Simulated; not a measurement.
System: AlH3 (R-3c).

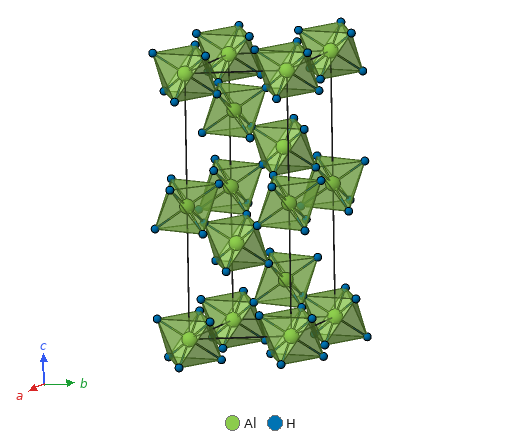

The structure (aluminium green, hydrogen blue). Some periodic images of atoms are drawn too.

```xyz
8
Lattice="2.2247 1.2844 3.9346 -2.2247 1.2844 3.9346 0.0000 -2.5688 3.9346" Properties=species:S:1:pos:R:3 pbc="T T T"
Al    0.0000    0.0000    0.0000
Al    0.0000    0.0000    5.9019
H     0.5695    1.2844    6.8855
H    -1.3971   -0.1490    6.8855
H     0.8276   -1.1354    6.8855
H    -0.5695   -1.2844    4.9182
H     1.3971    0.1490    4.9182
H    -0.8276    1.1354    4.9182
```

The cell and positions come from the Crystallography Open Database and are kept as given unless a step says otherwise. PAW set soft_2, made with PBE.

Gaps computed with an electronic-structure code without a self-energy: r2SCAN 2.94 eV and PBE0 4.12 eV.

**Question.** What gap should G0W0 on r2SCAN give (4×4×4 mesh, 605 empty bands, screening to 250 eV, default PAW files)?

About 4.83 eV: on its mesh the run moves the gap from 2.97 eV by +1.88 eV, and the mesh misses the edges by 0.02 eV. Among the scalar-relativistic levels given, PBE0 is nearest (−0.71 eV). Bands and cutoff are finite, so the gap is not at the basis limit. The miss can reach some tenths of an eV and take either sign; the mesh is an error of its own.

What the underlying runs cost (AlH3, 8 atoms), all on 1 × NVIDIA H100 80GB HBM3 (shared by up to 3 runs) with 3 threads of AMD EPYC 7R13 (Zen 3), shared host:

| run | level | k-mesh | cutoff | empty bands | screening cutoff | frequencies | wall time |
| --- | --- | --- | --- | --- | --- | --- | --- |
| SCF and bands | r2SCAN | 6×6×6 | 500 eV | – | – | – | 8.7 s |
| G0W0 | r2SCAN | 4×4×4 | 500 eV | 605 | 250 eV | contour deformation | 17 s |
| SCF and bands | PBE0 | 4×4×4 | 420 eV | – | – | – | 11 s |

[Paths, hosts, dates, memory and timing lines, banners, echoed tables and standing remarks are left out of the program output.]

[Logs are printed without paths, hosts, clocks, repeated set-up lines and the standing remarks that a program may print on its own settings, such as how far it seeks lower states.]

[Runs of the session that timed out or met a known fault of the program may be left out.]

[Cells called generated may have been cut or substituted from an entry of the Crystallography Open Database or the Materials Project.]

[Hosts, paths, dates, database ids (printed as entryN), source tags and the programs' standing remarks are cut or masked in the printed files.]
